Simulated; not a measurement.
## Collinear magnetic orders of CrO2

A self-consistent run ends on one state, which hangs on the start. Several orders of CrO2 are therefore started and their energies compared.

Main program and level: unnamed code; PBEsol with U = 2.8 eV on Cr d; plane-wave spin-polarised DFT, collinear, default PAW files, self-consistent single point.

## 1. The starting structure

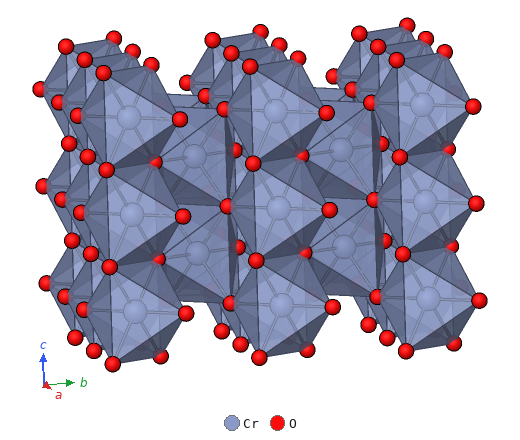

Start, viewed slightly off an axis; chromium light blue, oxygen red. 2×2×2 cells are drawn. Some periodic images of atoms are drawn too.

Coordinates:

```cif
data_structure
_symmetry_space_group_name_H-M 'Pnnm'
_symmetry_Int_Tables_number 58
_cell_length_a 4.4481
_cell_length_b 4.5292
_cell_length_c 2.9860
_cell_angle_alpha 90.000
_cell_angle_beta 90.000
_cell_angle_gamma 90.000
_cell_volume 60.16
loop_
_atom_site_label
_atom_site_type_symbol
_atom_site_symmetry_multiplicity
_atom_site_Wyckoff_symbol
_atom_site_fract_x
_atom_site_fract_y
_atom_site_fract_z
_atom_site_occupancy
Cr1 Cr 2 a 0.50000 0.50000 0.50000 1
O1 O 4 g 0.79297 0.18982 0.50000 1
```

## 2. Run 1 (ferro ++)

The first start has every moment pointing the same way.

input.yaml reads:

```yaml
crystal:
  lattice:
    - [4.4480510066, 0.0, 0.0]
    - [0.0, 4.5292350067, 0.0]
    - [0.0, 0.0, 2.985964]
  atoms:
    - { symbol: Cr, position: [0.5, 0.5, 0.5], spin: 3.0 }
    - { symbol: Cr, position: [0.0, 0.0, 0.0], spin: 3.0 }
    - { symbol: O, position: [0.792969, 0.189817, 0.5] }
    - { symbol: O, position: [0.207031, 0.810183, 0.5] }
    - { symbol: O, position: [0.707031, 0.689817, 0.0] }
    - { symbol: O, position: [0.292969, 0.310183, 0.0] }
magnetization:
  spin_polarized: true
kpoints:
  mp_grid: { grid: [6, 6, 8] }
hamiltonian:
  xc: pbesol
  hubbard:
    sites: [{ species: Cr, l: d, u_eff: 2.8 }]
    projectors: ortho-atomic
scf:
  occupations: { method: fermi_dirac, width: 0.02 }
checkpoint:
  write: ground.run
  compress: false
  write_wavefunctions: false
  write_every: 100000
```

The run is started by

```console
$ dft run input.yaml --threads 4 --pin off --max-ram 8192MiB --backend cpu --events-out ev --progress --plain --runs-dir out
```

Numbers of over 12 decimals in the logs are rounded to 6 here.

Log:

```text
Engine: dft, aarch64-unknown-linux-gnu
Pseudopotentials: kind: paw
Pseudopotential: Cr, paw, valence charge 14, recommended cutoff 420 eV (normal), Cr.paw
Pseudopotential: O, paw, valence charge 6, recommended cutoff 420 eV (normal), O.paw
Functional definition: PBEsol
  exchange = pbesol_x
  correlation = pbesol_c
Crystal: 6 atoms, lattice volume = 60.156 Å³
Basis set: ecut = 420 eV, 1173 PW (Γ)
Bands: 35, of which v1, the nominal top of the filled ones, is band 26 counted from 1 (25 counted from 0)
Symmetry: 8 space group operations
Space group: Pnnm (ITA 58), of the structure as read, at distance tolerance 3.9e-5 Å
Magnetic group: BNS 58.393 (UNI 491), of the structure as read, at distance tolerance 3.9e-5 Å
k-points: 80 of 288
Non-local potential: Cr, projectors of the file, l = 0: 3, l = 1: 2, l = 2: 3, l = 3: 1
Non-local potential: O, projectors of the file, l = 0: 2, l = 1: 2, l = 2: 1
PAW form: soft (Blöchl's): semilocal exchange-correlation on the pseudo side does not see the compensation charge
PAW frozen core: Cr, regenerated for the run's functional, and the local potential with it (the file was generated under x = pbe(κ = 0.804, μ = 0.219515), c = pbe(β = 0.066725))
PAW frozen core: O, regenerated for the run's functional, and the local potential with it (the file was generated under x = pbe(κ = 0.804, μ = 0.219515), c = pbe(β = 0.066725))
PAW one-centre angular grid: Cr, 590 points (default); XC on 64 Gauss nodes
PAW one-centre angular grid: O, 110 points (default); XC on 64 Gauss nodes
Initial density: superposition of atomic densities (chi_scale 0.1, normalization cell, long waves kept (reshape's long-wave potential 0.00 eV rms))
Starting moments: Σ|m| = 6 μB on 2 of 6 sites
Initial wavefunctions: pseudopotential atomic-orbital guess
Functional: x = pbesol(κ = 0.804, μ = 0.123457), c = pbesol(β = 0.046)
SCF iter   1: F=—  HF=-8936.693472 eV  |F-HF|=—  |Δ(HF+E_count)|=         —  Δρ=8.00e-2 (↑8.00e-2 ↓5.29e-2)  dr2=3.48e0  dr2_m=1.67e0  M=4.000 μB ∫|m|=5.722 μB  β_m=0.30  ethr=3.10e-3  ⟨swp⟩=5.3  Hψ=18466  notcnv=0
preconditioner: auto → Kerker (q_TF=auto, 2.663 Å⁻¹)  [metal: Δε(μ)=0.019 eV  Ē_g=10.912 eV  σ=0.020 eV  W_gap=0.23  n_scr=18 (ndim 8)  ℏωp=28.7 eV  f_vac=0.000  D(μ)=1.93/eV (n_scr^D=10)]
spin=Collinear: Kerker preconditioning applied to the charge; magnetization (m = ρ↑ − ρ↓) channel mixes plain (no charge-response kernel on spin).
SCF iter   2: F=—  HF=-8937.386049 eV  |F-HF|=—  |Δ(HF+E_count)|=   6.93e-1  Δρ=4.52e-2 (↑4.52e-2 ↓3.65e-2)  dr2=4.68e-1  dr2_m=7.13e-1  M=4.000 μB ∫|m|=6.010 μB  β_m=0.30  ethr=3.10e-3  ⟨swp⟩=2.1  Hψ=8655  notcnv=0  defer=172
SCF iter   3: F=—  HF=-8937.887024 eV  |F-HF|=—  |Δ(HF+E_count)|=   5.01e-1  Δρ=3.17e-2 (↑3.17e-2 ↓2.62e-2)  dr2=1.90e-1  dr2_m=3.69e-1  M=4.000 μB ∫|m|=6.047 μB  β_m=0.30  ethr=9.00e-4  ⟨swp⟩=2.0  Hψ=6942  notcnv=0  defer=172
SCF iter   4: F=—  HF=-8938.137009 eV  |F-HF|=—  |Δ(HF+E_count)|=   2.50e-1  Δρ=1.94e-2 (↑1.78e-2 ↓1.94e-2)  dr2=1.77e-2  dr2_m=1.86e-1  M=4.000 μB ∫|m|=6.103 μB  β_m=1.00  ethr=3.65e-4  ⟨swp⟩=2.6  Hψ=11012  notcnv=0  defer=172
SCF iter   5: F=—  HF=-8938.332517 eV  |F-HF|=—  |Δ(HF+E_count)|=   1.96e-1  Δρ=2.72e-3 (↑2.49e-3 ↓2.72e-3)  dr2=4.75e-3  dr2_m=2.32e-3  M=4.000 μB ∫|m|=6.176 μB  β_m=1.00  ethr=3.40e-5  ⟨swp⟩=2.1  Hψ=11147  notcnv=0  defer=172
SCF iter   6: F=—  HF=-8938.384975 eV  |F-HF|=—  |Δ(HF+E_count)|=   5.25e-2  Δρ=2.14e-3 (↑2.14e-3 ↓1.67e-3)  dr2=8.52e-3  dr2_m=3.83e-4  M=4.000 μB ∫|m|=6.194 μB  β_m=1.00  ethr=9.14e-6  ⟨swp⟩=2.0  Hψ=11116  notcnv=0  defer=172
SCF iter   7: F=—  HF=-8938.411567 eV  |F-HF|=—  |Δ(HF+E_count)|=   2.66e-2  Δρ=2.38e-3 (↑2.38e-3 ↓6.38e-4)  dr2=2.45e-3  dr2_m=8.07e-4  M=4.000 μB ∫|m|=6.146 μB  β_m=0.30  ethr=9.14e-6  ⟨swp⟩=2.0  Hψ=9795  notcnv=0  defer=172
SCF iter   8: F=—  HF=-8938.428888 eV  |F-HF|=—  |Δ(HF+E_count)|=   1.73e-2  Δρ=1.17e-3 (↑1.00e-3 ↓1.17e-3)  dr2=2.94e-4  dr2_m=5.81e-4  M=4.000 μB ∫|m|=6.140 μB  β_m=0.30  ethr=4.71e-6  ⟨swp⟩=2.0  Hψ=9976  notcnv=0  defer=163
SCF iter   9: F=—  HF=-8938.438625 eV  |F-HF|=—  |Δ(HF+E_count)|=   9.74e-3  Δρ=1.70e-3 (↑1.70e-3 ↓9.19e-4)  dr2=3.18e-4  dr2_m=9.38e-4  M=4.000 μB ∫|m|=6.117 μB  β_m=0.30  ethr=5.65e-7  ⟨swp⟩=2.5  Hψ=9500  notcnv=0  defer=163
SCF iter  10: F=—  HF=-8938.444435 eV  |F-HF|=—  |Δ(HF+E_count)|=   5.81e-3  Δρ=1.47e-3 (↑1.47e-3 ↓1.05e-3)  dr2=9.18e-5  dr2_m=8.71e-4  M=4.000 μB ∫|m|=6.103 μB  β_m=0.30  ethr=5.65e-7  ⟨swp⟩=2.4  Hψ=8866  notcnv=0  defer=163
[...]
SCF iter  14: F=—  HF=-8938.451978 eV  |F-HF|=—  |Δ(HF+E_count)|=   7.80e-4  Δρ=9.45e-4 (↑9.45e-4 ↓7.69e-4)  dr2=1.68e-5  dr2_m=4.04e-4  M=4.000 μB ∫|m|=6.065 μB  β_m=0.30  ethr=1.87e-8  ⟨swp⟩=2.0  Hψ=9493  notcnv=0  defer=163
SCF iter  15: F=—  HF=-8938.452461 eV  |F-HF|=—  |Δ(HF+E_count)|=   4.83e-4  Δρ=7.84e-4 (↑7.84e-4 ↓6.99e-4)  dr2=3.87e-6  dr2_m=3.03e-4  M=4.000 μB ∫|m|=6.059 μB  β_m=0.30  ethr=1.87e-8  ⟨swp⟩=2.1  Hψ=8845  notcnv=0  defer=163
Mixer restart at iter 15: flushing history
spin-set hold released at iteration 15 (site moments' squared step at or under half its running peak, from the soft ceiling on): the magnetisation degrees of freedom join the quasi-Newton model from the next iteration; the mixer history was flushed
SCF iter  16: F=—  HF=-8938.452767 eV  |F-HF|=—  |Δ(HF+E_count)|=   3.06e-4  Δρ=7.10e-4 (↑7.10e-4 ↓5.92e-4)  dr2=7.49e-6  dr2_m=2.33e-4  M=4.000 μB ∫|m|=6.053 μB  β_m=0.48  ethr=7.45e-9  ⟨swp⟩=2.0  Hψ=9115  notcnv=0  defer=163
SCF iter  17: F=—  HF=-8938.453288 eV  |F-HF|=—  |Δ(HF+E_count)|=   5.21e-4  Δρ=3.04e-4 (↑1.80e-4 ↓3.04e-4)  dr2=1.36e-5  dr2_m=2.97e-5  M=4.000 μB ∫|m|=6.034 μB  β_m=0.65  ethr=7.45e-9  ⟨swp⟩=2.7  Hψ=10705  notcnv=0  defer=163
SCF iter  18: F=—  HF=-8938.453328 eV  |F-HF|=—  |Δ(HF+E_count)|=   3.90e-5  Δρ=2.38e-4 (↑2.38e-4 ↓2.76e-5)  dr2=2.91e-5  dr2_m=8.98e-6  M=4.000 μB ∫|m|=6.025 μB  β_m=0.65  ethr=7.45e-9  ⟨swp⟩=2.0  Hψ=9702  notcnv=0  defer=163
SCF iter  19: F=—  HF=-8938.453328 eV  |F-HF|=—  |Δ(HF+E_count)|=   7.57e-8  Δρ=3.26e-5 (↑3.26e-5 ↓2.73e-5)  dr2=1.82e-7  dr2_m=3.95e-7  M=4.000 μB ∫|m|=6.023 μB  β_m=0.83  ethr=7.45e-9  ⟨swp⟩=2.0  Hψ=9591  notcnv=0  defer=163
iter 20 did not close the SCF: its close was put off for a magnetic moment that had not settled (scf_convergence_deferred on its scf_iter line)
SCF iter  20: F=-8938.453328 eV  HF=-8938.453328 eV  |F-HF|=2.04e-8  |Δ(HF+E_count)|=   5.58e-7  Δρ=1.57e-5 (↑1.57e-5 ↓5.43e-6)  dr2=4.84e-8  dr2_m=5.75e-8  M=4.000 μB ∫|m|=6.022 μB  β_m=0.91  ethr=1.92e-10  ⟨swp⟩=3.0  Hψ=11828  notcnv=0
SCF iter  21: F=-8938.453328 eV  HF=-8938.453328 eV  |F-HF|=2.58e-8  |Δ(HF+E_count)|=   7.64e-8  Δρ=5.07e-6 (↑5.07e-6 ↓2.43e-6)  dr2=3.26e-8  dr2_m=1.90e-9  M=4.000 μB ∫|m|=6.022 μB  ethr=9.30e-11  ⟨swp⟩=1.0  Hψ=14886  notcnv=0
SCF 1 converged in 21 iterations: F = -8938.453328 eV  dr2 = 3.26e-8
  greatest PAW one-centre occupation: 1.000 electrons in one spin orbital (limit 2), on the Cr atom at site 1 (counted from 0), in its partial waves of l = 0
SCF converged after 21 iterations
Magnetization: 4.0000 μB (28.0000 up, 24.0000 down)
Absolute magnetization: 6.0218 μB (∫|ρ↑−ρ↓|, with the PAW one-centre terms)
Spin contamination: 0.4647 ħ² per cell (⟨S²⟩ above its minimum at these occupations)
Per-site moments (μB) at R_I (Å): [(2.009923, 0.790441), (2.009923, 0.790441), (-0.229196, 0.790441), (-0.229196, 0.790441), (-0.229196, 0.790441), (-0.229196, 0.790441)]
Free energy (F): -8938.453328 eV
Harris-Foulkes:  -8938.453328 eV  (|F-HF|=2.58e-8)
Internal energy: -8938.452274 eV  (E = F + TS)
E sigma→0 (E₀):  -8938.452801 eV
Entropy (-TS):   -0.001054 eV (-0.176 meV/atom)
Fermi energy:    9.384093 eV
--- Per-component energies (eV) ---
  E_band       = -549.910890
  E_kinetic    = 1367.459043
  E_local      = -4512.199048  (includes V_loc(G=0)·N_el)
  E_nonlocal   = 349.244858
  E_hartree    = 1789.565261
  E_xc         = -563.495503
  E_vxc        = -722.305236  (∫ρ·V_xc dr)
  E_hubbard    = 4.321162  (on-site DFT+U / exact-exchange correction)
  E_vhub       = -3.350840  (the Hubbard potential's part of the band-sum identity)
  E_paw        = -2937.281618  (= ΣΔE_a)
  E_vpaw       = -607.910000  (= ΣTr[D̂ρ^β])
  E_aug_tail   = 0.010666  (compensation charges beyond the density's cutoff)
  E_ewald      = -4436.538246
  E_core_change = 0.461151  (= ΣΔE_core)
  E_smearing   = -0.001054  (= −TS)
  E_closure    = -0.000000  (closes the sum)
  Σ components = -8938.453328   (vs F -8938.453328, Δ=0.00e0)
Occupation matrices written to <dir>
```

The job ended after 11 s (4 threads of Arm Neoverse V1, shared host; peak memory 0.59 GiB; 39 s of CPU time).

Site moment by atom:

```csv
atom,site moment (μB)
Cr1,2.01
Cr2,2.01
O3,-0.23
O4,-0.23
O5,-0.23
O6,-0.23
```

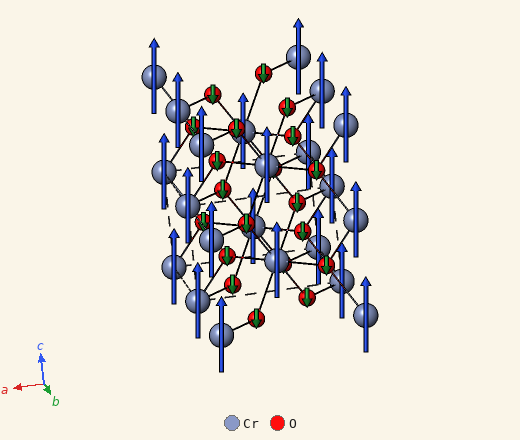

Site moment as arrows, the longest 2.01 μB. Up and down stand for the sign. Arrows give size and sign along the axis of quantisation, drawn up and down the page. Each arrow also spans its atom, so small moments look longer than they are. The two directions have two colours. 1×2×2 cells are drawn. Some periodic images of atoms are drawn too.

The run ends ferromagnetic, with moments up to 2.01 μB.

## 3. Start 2: antiferro q=(0,0,1/2) +−+−

Wavevectors q are in fractions of the reciprocal vectors of the first cell as typed.

Opposed moments come next; the k mesh has the same density, so that energies compare.

To compare like with like, the orbital state of the lowest run so far is carried over.

The cell is doubled to 12 atoms to hold this order.

input.yaml reads:

```yaml
crystal:
  lattice:
    - [4.4480510066, 0.0, 0.0]
    - [0.0, 4.5292350067, 0.0]
    - [0.0, 0.0, 5.971928]
  atoms:
    - { symbol: Cr, position: [0.5, 0.5, 0.25], spin: 3.0 }
    - { symbol: Cr, position: [0.5, 0.5, 0.75], spin: -3.0 }
    - { symbol: Cr, position: [0.0, 0.0, 0.0], spin: 3.0 }
    - { symbol: Cr, position: [0.0, 0.0, 0.5], spin: -3.0 }
    - { symbol: O, position: [0.792969, 0.189817, 0.25] }
    - { symbol: O, position: [0.792969, 0.189817, 0.75] }
    - { symbol: O, position: [0.207031, 0.810183, 0.25] }
    - { symbol: O, position: [0.207031, 0.810183, 0.75] }
    - { symbol: O, position: [0.707031, 0.689817, 0.0] }
    - { symbol: O, position: [0.707031, 0.689817, 0.5] }
    - { symbol: O, position: [0.292969, 0.310183, 0.0] }
    - { symbol: O, position: [0.292969, 0.310183, 0.5] }
magnetization:
  spin_polarized: true
kpoints:
  mp_grid: { grid: [6, 6, 4] }
hamiltonian:
  xc: pbesol
  hubbard:
    occupation_matrices:
      a0_more:
        matrix:
          - [0.81, 0.0, 0.0, -0.015, -0.2508]
          - [0.0, 0.6168, -0.2323, 0.0, 0.0]
          - [0.0, -0.2323, 0.6548, 0.0, 0.0]
          - [-0.015, 0.0, 0.0, 0.6904, -0.0141]
          - [-0.2508, 0.0, 0.0, -0.0141, 0.601]
      a0_less:
        matrix:
          - [0.1457, 0.0, 0.0, 0.005, 0.092]
          - [0.0, 0.2068, 0.0806, 0.0, 0.0]
          - [0.0, 0.0806, 0.1968, 0.0, 0.0]
          - [0.005, 0.0, 0.0, 0.1341, 0.0064]
          - [0.092, 0.0, 0.0, 0.0064, 0.2268]
      a1_more:
        matrix:
          - [0.81, 0.0, 0.0, -0.015, 0.2508]
          - [0.0, 0.6168, 0.2323, 0.0, 0.0]
          - [0.0, 0.2323, 0.6548, 0.0, 0.0]
          - [-0.015, 0.0, 0.0, 0.6904, 0.0141]
          - [0.2508, 0.0, 0.0, 0.0141, 0.601]
      a1_less:
        matrix:
          - [0.1457, 0.0, 0.0, 0.005, -0.092]
          - [0.0, 0.2068, -0.0806, 0.0, 0.0]
          - [0.0, -0.0806, 0.1968, 0.0, 0.0]
          - [0.005, 0.0, 0.0, 0.1341, -0.0064]
          - [-0.092, 0.0, 0.0, -0.0064, 0.2268]
    sites:
      - { site: 0, l: d, u_eff: 2.8, starting_ns: [{ spin: up, occupation_matrix: a0_more }, { spin: down, occupation_matrix: a0_less }] }
      - { site: 1, l: d, u_eff: 2.8, starting_ns: [{ spin: up, occupation_matrix: a0_less }, { spin: down, occupation_matrix: a0_more }] }
      - { site: 2, l: d, u_eff: 2.8, starting_ns: [{ spin: up, occupation_matrix: a1_more }, { spin: down, occupation_matrix: a1_less }] }
      - { site: 3, l: d, u_eff: 2.8, starting_ns: [{ spin: up, occupation_matrix: a1_less }, { spin: down, occupation_matrix: a1_more }] }
    projectors: ortho-atomic
scf:
  occupations: { method: fermi_dirac, width: 0.02 }
  lower_state_search: "off"
checkpoint:
  write: ground.run
  compress: false
  write_wavefunctions: false
  write_every: 100000
output:
  write_density: true
  write_potential: true
  elf: true
  volumetric_format: npy
```

Log:

```text
[...]
Crystal: 12 atoms, lattice volume = 120.312 Å³
Basis set: ecut = 420 eV, 2375 PW (Γ)
Bands: 70, of which v1, the nominal top of the filled ones, is band 52 counted from 1 (51 counted from 0)
Symmetry: 4 space group operations
[...]
k-points: 48 of 144 (time reversal used)
[...]
Starting moments: Σ|m| = 12 μB on 4 of 12 sites
Starting magnetic order: antiferromagnet; a translation exchanges its spin sublattices: spin-degenerate at every k-point
[...]
SCF iter   1: F=—  HF=-17874.818486 eV  |F-HF|=—  |Δ(HF+E_count)|=         —  Δρ=7.79e-2 (↑7.79e-2 ↓7.79e-2)  dr2=1.12e1  dr2_m=4.00e0  M=0.000 μB ∫|m|=9.919 μB  β_m=0.30  ethr=3.10e-3  ⟨swp⟩=5.0  Hψ=10085  notcnv=0  defer=120
[...]
SCF iter   6: F=—  HF=-17876.004907 eV  |F-HF|=—  |Δ(HF+E_count)|=   3.74e-2  Δρ=2.81e-3 (↑2.81e-3 ↓2.81e-3)  dr2=1.73e-2  dr2_m=5.29e-3  M=0.000 μB ∫|m|=10.663 μB  β_m=0.30  ethr=8.52e-6  ⟨swp⟩=2.9  Hψ=6142  notcnv=0  defer=520
[...]
spin-set hold released at iteration 6 (site moments contracting): the magnetisation degrees of freedom join the quasi-Newton model from the next iteration; the mixer history was flushed
SCF iter   7: F=—  HF=-17876.018297 eV  |F-HF|=—  |Δ(HF+E_count)|=   1.34e-2  Δρ=2.54e-3 (↑2.54e-3 ↓2.54e-3)  dr2=1.84e-3  dr2_m=6.31e-3  M=0.000 μB ∫|m|=10.602 μB  β_m=0.65  ethr=8.52e-6  ⟨swp⟩=2.9  Hψ=4817  notcnv=0  defer=520
[...]
SCF iter  15: F=-17876.055531 eV  HF=-17876.055531 eV  |F-HF|=1.35e-9  |Δ(HF+E_count)|=   1.45e-8  Δρ=1.16e-6 (↑1.16e-6 ↓1.16e-6)  dr2=9.18e-9  dr2_m=1.48e-10  M=0.000 μB ∫|m|=10.270 μB  ethr=9.62e-11  ⟨swp⟩=9.5  Hψ=10670  notcnv=0
SCF 1 converged in 15 iterations: F = -17876.055531 eV  dr2 = 9.18e-9
[...]
SCF converged after 15 iterations
Magnetization: 0.0000 μB (52.0000 up, 52.0000 down)
Absolute magnetization: 10.2827 μB (∫|ρ↑−ρ↓|, with the PAW one-centre terms)
[...]
Per-site moments (μB) at R_I (Å): [(1.854939, 0.790441), (-1.854939, 0.790441), (1.854939, 0.790441), (-1.854939, 0.790441), (-0.109953, 0.790441), (0.109953, 0.790441), (-0.109953, 0.790441), (0.109953, 0.790441), (-0.109953, 0.790441), (0.109953, 0.790441), (-0.109953, 0.790441), (0.109953, 0.790441)]
Free energy (F): -17876.055531 eV
[...]
Internal energy: -17876.054002 eV  (E = F + TS)
E sigma→0 (E₀):  -17876.054766 eV
Entropy (-TS):   -0.001529 eV (-0.127 meV/atom)
Fermi energy:    9.176267 eV
[...]
--- Specified on-site occupations, and those of the state reported ---
  electrons in the specified blocks: 17.1328 specified, 17.0567 found
  site 1 (l=d) ↓: largest change of an orbital's occupation 0.1360; electrons 3.3730 specified, 3.2518 found; spectral distance 0.1488
[...]
site 2 (l=d) ↑: largest change of an orbital's occupation 0.1360; electrons 3.3730 specified, 3.2518 found; spectral distance 0.1488
[...]
--- Band table (eV; the first three rows and the last of 96) ---
  k-point 0 ↑: bands = [... 48 lower, 8.6053, 8.8167, 8.8310, 8.8833, 9.0803, 9.9857, 11.1985, 11.6809, ... 14 higher]
  k-point 1 ↑: bands = [... 48 lower, 8.1406, 8.7714, 9.0023, 9.1770, 9.1968, 9.9554, 11.2521, 11.6863, ... 14 higher]
  k-point 2 ↑: bands = [... 48 lower, 8.1589, 8.2848, 9.0129, 9.3643, 9.3747, 9.9155, 11.3034, 11.6945, ... 14 higher]
  k-point 47 ↓: bands = [... 48 lower, 7.9785, 7.9785, 8.5261, 8.5261, 9.9852, 9.9852, 11.8501, 11.8501, ... 14 higher]
Occupation matrices written to <dir>
```

The job ended after 22 s (4 threads; peak memory 0.87 GiB; 85 s of CPU time).

Site moment by atom:

```csv
atom,site moment (μB)
Cr1,1.85
Cr2,-1.85
Cr3,1.85
Cr4,-1.85
O5,-0.11
O6,0.11
O7,-0.11
O8,0.11
O9,-0.11
O10,0.11
O11,-0.11
O12,0.11
```

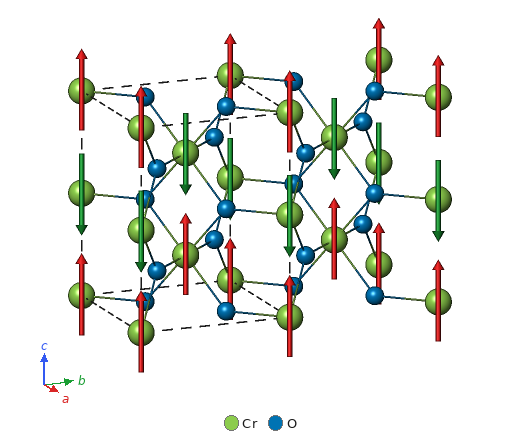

Site moment as arrows, the longest 1.85 μB. Up and down stand for the sign. Arrows give size and sign along the axis of quantisation, drawn up and down the page. The two directions have two colours. 1×2×1 cells are drawn. Some periodic images of atoms are drawn too.

The run ends antiferromagnetic, with moments up to 1.85 μB, 70.9 meV an atom above the first run in free energy.

[end of part 1 of 2]

[Logs and program files are shortened in this print: banners, set-up blocks, solver, clock and traceback lines can be left out without a mark of their own.]

[Logs are printed without paths, hosts, clocks, repeated set-up lines and the standing remarks that a program may print on its own settings, such as how far it seeks lower states.]

[Hosts, paths, dates, database ids (printed as entryN), source tags and the programs' standing remarks are cut or masked in the printed files.]

[Where a cell is said to come from a database of computed structures, the database is the Materials Project.]
